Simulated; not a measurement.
# KCl (Fm-3m): V_Cl, q = +1, part 2 of 2

How does the lattice of KCl (Fm-3m) respond to V_Cl at charge +1, and which states lie at the filling edge? The model is a cell of 54 host atoms with 1 Cl taken out.

Plane-wave PAW DFT, PBEsol; relaxation and single points of a defect supercell at fixed charge in a uniform background.

So far: Set-up; Geometry, PBEsol.

### Step 3. Single point on the relaxed structure

Level of this step: plane-wave PAW DFT, PBEsol; single point of a charged defect supercell on the structure relaxed with PBEsol.

The relaxed structure is kept and the sampling changed to a 2×2×2 shifted mesh. This run also reports how far each state near the gap is spread.

The sampling is now a 2×2×2 shifted mesh.

Contents of qp1.point/input.yaml:

```yaml
crystal:
  checkpoint: "../qp1.relax.run"
  host: checkpoint
total_charge: 1
basis:
  ecutwfc: 420
  xc_grid: 2
hamiltonian:
  xc: pbesol
kpoints:
  mp_grid: { grid: [2, 2, 2], shift: [0.5, 0.5, 0.5] }
scf:
  occupations: { method: fermi_dirac, width: 0.01 }
  max_iter: 60
output:
  forces: true
  eigenvalues: true
  charged_corrections:
    epsilon: 2.38
    static_epsilon: 5.25
    defect_position: [0.5, 0.5, 0.5]
  eigenstates: { localisation: true }
  populations: true
  band_densities: [{ bands: [v1, v1] }, { bands: [c1, c1] }]
  write_density: true
  write_potential: true
  volumetric_format: npy
checkpoint:
  read: "../qp1.relax.run"
  write: "../qp1.point.run"
  compress: false
  write_wavefunctions: false
  write_every: 100000
```

The run is started by

```bash
$ dft run input.yaml --threads 4 --pin off --max-ram 14131MiB --backend cpu --events-out ev --progress --plain --runs-dir out
```

Numbers of over 12 decimals in the logs are rounded to 6 here.

What it wrote:

```text
[...]
crystal.checkpoint: the structure is that of <dir>, a `relax` run, at its step 4: its result, under pbesol at a charge of 1 e; 53 atoms read, 0 with a starting moment; crystal.structure_sha256 for this input is
[...]
Crystal: 53 atoms, lattice volume = 1642.389 Å³
Basis set: ecut = 420 eV, 32143 PW (Γ), exchange–correlation on 180×180×180 points (8 copies of the dense FFT grid, shifted against one another)
Bands: 265, of which v1, the nominal top of the filled ones, is band 212 counted from 1 (211 counted from 0)
Symmetry: 1 space group operations
[...]
k-points: 4 of 8 (time reversal used)
[...]
SCF iter   4: F=-68620.074265 eV  HF=-68620.074265 eV  |F-HF|=6.39e-8  |Δ(HF+E_count)|=   1.93e-6  Δρ=1.08e-6  dr2=2.91e-8  ethr=2.36e-11  ⟨swp⟩=19.8  Hψ=8758  notcnv=0
SCF 1 converged in 4 iterations: F = -68620.074265 eV  dr2 = 2.91e-8
[...]
WARN: The input density's exchange-correlation potential varies sharply where the density is thin. Do not read a vacuum level from v_tot or v_xc, or from such a field of the output density. [...]
SCF converged after 4 iterations
Free energy (F): -68620.074265 eV
[...]
Internal energy: -68620.074265 eV  (E = F + TS)
E sigma→0 (E₀):  -68620.074265 eV
Fermi energy:    3.307331 eV
[...]
--- Forces (eV/Å), atoms counted from 1 ---
  atom   1  K     -0.00655133    -0.00054335     0.00311741
  atom   2  Cl    -0.00566670     0.00286678    -0.00057606
  [... 7 atoms left out ...]
  atom  10  Cl    -0.00153337    -0.00124858    -0.00257616
  [... 11 atoms left out ...]
  atom  22  Cl     0.00517135     0.00103038     0.00036356
  [... 3 atoms left out ...]
  atom  26  Cl     0.00178001    -0.00101746     0.00047898
  [... 1 atom left out ...]
  atom  28  K      0.00362351     0.00062300     0.00834717
  [... 3 atoms left out ...]
  atom  32  K      0.00379059     0.01650046     0.00603802
  [... 1 atom left out ...]
  atom  34  K     -0.00665610    -0.00033047     0.00353081
  [... 9 atoms left out ...]
  atom  44  K      0.00704411     0.00150580    -0.00119577
  atom  45  Cl    -0.00101912     0.00362914    -0.00026996
  atom  46  K     -0.00254228    -0.00824794     0.00036994
  [... 3 atoms left out ...]
  atom  50  K      0.00527234     0.00523249    -0.01247070
  [... 3 atoms left out ...]
  max |Σ_I F_I| component: 5.09e-6 eV/Å
--- Charged-cell corrections in eV (Makov–Payne, q = +1.000 e, ε = 2.380 of the electrons, 5.250 with the ions) ---
[...]
E_corr1          = +0.740558  (monopole, q²α_M/2εL)
  F Makov-Payne    = n/a  (the rows are of the electrons' constant alone; dft place-levels tells what screens the charge)
[...]
--- Band table (eV) ---
[...]
[... further k-points left out ...]
--- Löwdin populations: 53 sites ---
  site symbol       q [e]
     0      K      8.2391
     1     Cl      7.6967
  [... 7 atoms left out ...]
     9     Cl      7.6976
  [... 11 atoms left out ...]
    21     Cl      7.6976
  [... 3 atoms left out ...]
    25     Cl      7.6976
  [... 1 atom left out ...]
    27      K      8.2214
  [... 3 atoms left out ...]
    31      K      8.2215
  [... 1 atom left out ...]
    33      K      8.2214
  [... 9 atoms left out ...]
    43      K      8.2214
    44     Cl      7.6976
    45      K      8.2214
  [... 3 atoms left out ...]
    49      K      8.2214
  [... 3 atoms left out ...]
  spilling = 0.003703 (of n_electrons = 424.000000)
--- Band densities, each state counted as filled ---
  window                                       electrons  max residual (eV)  cut levels
  bands: [v1, v1]                               2.000000             2.7e-9           1
  bands: [c1, c1]                               2.000000             3.9e-4           0
```

The job ended after 2.4 min (4 threads of Arm Neoverse V1, shared host; peak memory 7 GiB; 9.3 min of CPU time).

Under PBEsol at a 2×2×2 shifted mesh the largest force component on this structure is 0.02 eV/Å.

From eigenstates.tsv, first k-point; energies on the run's zero. The participation number counts the atoms that a state is spread over, of 53; bands count from 0.

```csv
spin,band,energy (eV),occupation,participation,largest share on,share
both,206,0.732,2.00,16.3,Cl20,0.10
both,207,0.735,2.00,14.3,Cl47,0.15
both,208,0.735,2.00,13.8,Cl51,0.13
both,209,0.793,2.00,21.9,Cl2,0.09
both,210,0.859,2.00,23.5,Cl20,0.07
both,211,0.859,2.00,23.5,Cl51,0.07
both,212,5.748,0.00,19.0,K44,0.09
both,213,6.609,0.00,36.1,K28,0.05
both,214,7.276,0.00,47.5,K28,0.03
both,215,7.513,0.00,31.0,K50,0.07
both,216,7.514,0.00,31.4,K34,0.07
```

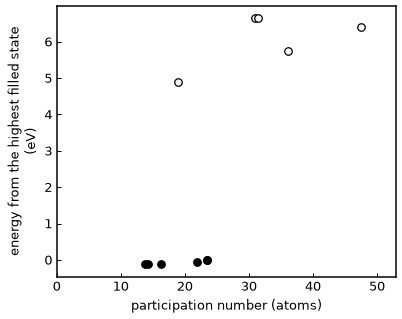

States next to the filling edge at the first k-point: energy against spread. Filled marks are occupied, open marks empty.

Under PBEsol at the first k-point of a 2×2×2 shifted mesh, the highest filled state is spread over 23 of 53 atoms, and the lowest empty one, 4.89 eV above it, is spread over 19 of 53 atoms.

Valence electrons by atom (Löwdin), nearest atoms first, with the excess over far atoms of the same element, which can also hold differences between inequivalent host sites (the log counts sites from 0):

```csv
atom,distance from the centre (Å),electrons,excess
K44,3.34,8.221,-0.015
K28,3.35,8.221,-0.015
K46,3.35,8.221,-0.015
K34,3.36,8.221,-0.015
K32,3.36,8.221,-0.015
K50,3.36,8.221,-0.015
Cl22,4.33,7.698,0.001
Cl26,4.33,7.698,0.001
```

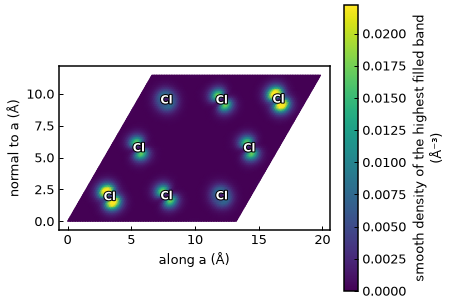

Smooth density of the highest filled band in the ac plane at fractional y = 0.500, through the centre, with atoms of Cl within 0.45 Å of it.

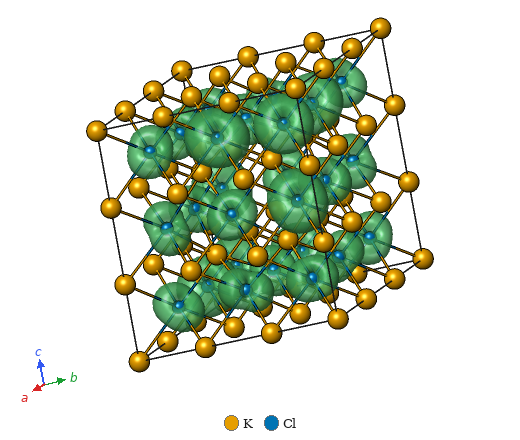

Surface of smooth density of the highest filled band = 0.0039 Å⁻³, which holds about 70 % of the integral of its size. Bonds to atoms that aren't drawn are left out.

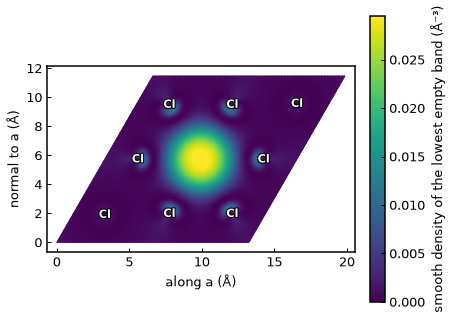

Smooth density of the lowest empty band in the ac plane at fractional y = 0.500, through the centre, with atoms of Cl within 0.45 Å of it.

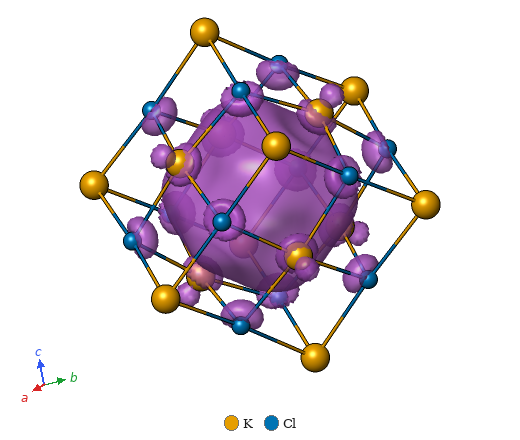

Surface of smooth density of the lowest empty band = 0.0034 Å⁻³, which holds about 70 % of the integral of its size. Atoms within 5.5 Å of the centre are drawn.

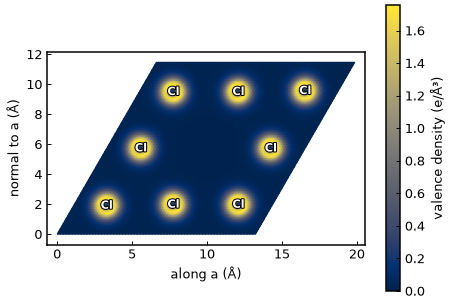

Valence density in the ac plane at fractional y = 0.500, through the centre, with atoms of Cl within 0.45 Å of it. It is the smooth field of the valence electrons, not physical close to the nuclei.

From the caveats of place-levels on the PBEsol run of this state at a 2×2×2 shifted mesh, each cut to its opening words:

- charge +1: its alignment with the host at atomic sites is doubtful: the cell is too small to show whether the defect's potential has decayed: take a larger one

### Step 4. Outcome

```json
{
  "charge": "+1",
  "total moment": "none, the run has no spin polarisation",
  "energy gained in the first finished relaxation of this state as set up": "0.62 eV, from the randomly displaced start",
  "largest displacement from the ideal sites": "0.24 Å",
  "atoms nearest to the centre": "K 3.34, K 3.35, K 3.35, K 3.36, K 3.36, K 3.36 Å",
  "correction by place-levels, image charge and alignment (PBEsol)": "0.21 eV",
  "highest filled state at the first k-point": "spread over 23 of 53 atoms",
  "lowest empty state at the first k-point": "4.89 eV above it, spread over 19 of 53 atoms"
}
```

What this shows: At charge +1 the cell relaxes by 0.62 eV from its start (a figure that depends in part on that start) in its first finished relaxation; after the last one (PBEsol) atoms stand up to 0.24 Å from the ideal sites; at the first k-point the highest filled state is spread over 23 of 53 atoms and the lowest empty one lies 4.89 eV above it. place-levels (PBEsol) holds charge +1 at 0 μB, and puts (+1/0) at 4.09 eV above the valence top, with a gap of 5.10 eV. The energy fell by 0.620 eV from the randomly displaced start; against the sites as typed, K32 ends farthest off, by 0.24 Å, once the mean shift is taken out. Against a neutral run at the same places, place-levels reads the difference in charge as narrow (1.26 Å where it is widest against the cell, wide from 1.87 Å); the carrier so read can be that of either run. What this leaves open: PBEsol makes the gap too small and tends to spread out bound carriers.

[Logs are printed without paths, hosts, clocks, repeated set-up lines and the standing remarks that a program may print on its own settings, such as how far it seeks lower states.]

[Hosts, paths, dates, database ids (printed as entryN), source tags and the programs' standing remarks are cut or masked in the printed files.]

[A defect's name tells the site on which it was built; relaxed atoms can leave that site.]

[For some hosts the program warned that the k-mesh of the response run may be too coarse for force constants and the static dielectric constant; such warnings are not shown here.]
